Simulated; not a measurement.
# Which axis? Three views of ZnSnAs₂

ZnSnAs₂ in the tetragonal space group I4̄2d; a = 5.937 Å and c = 11.923 Å. The picture shows the structure after relaxing cell and atoms with PBE.

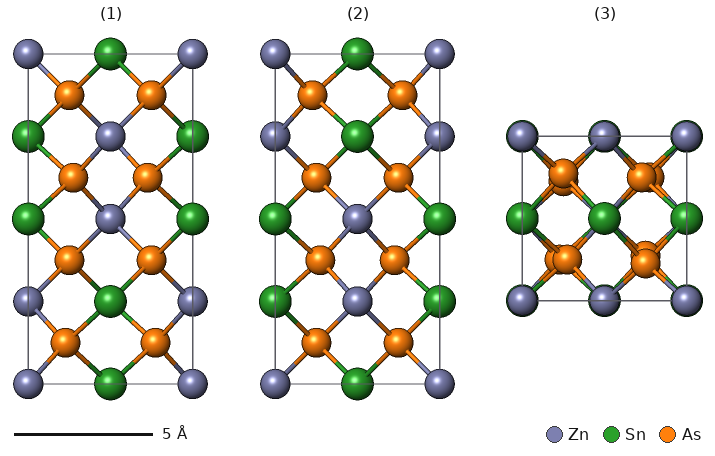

**Which panel looks down c?** Panel (3). Down c the outline of a tetragonal cell is a square, 5.94 Å on a side. The other two show rectangles of 5.94 by 11.92 Å.

Atoms that lie behind one another merge in such a view: the 31 balls drawn show at 23 places down a, 23 places down b and 17 places down c.

The run (cell relaxation, PBE, ZnSnAs2, 8 atoms, k-mesh 8×8×8, cutoff 420 eV) took 2.4 min on 4 threads of Arm Neoverse V1, shared host.
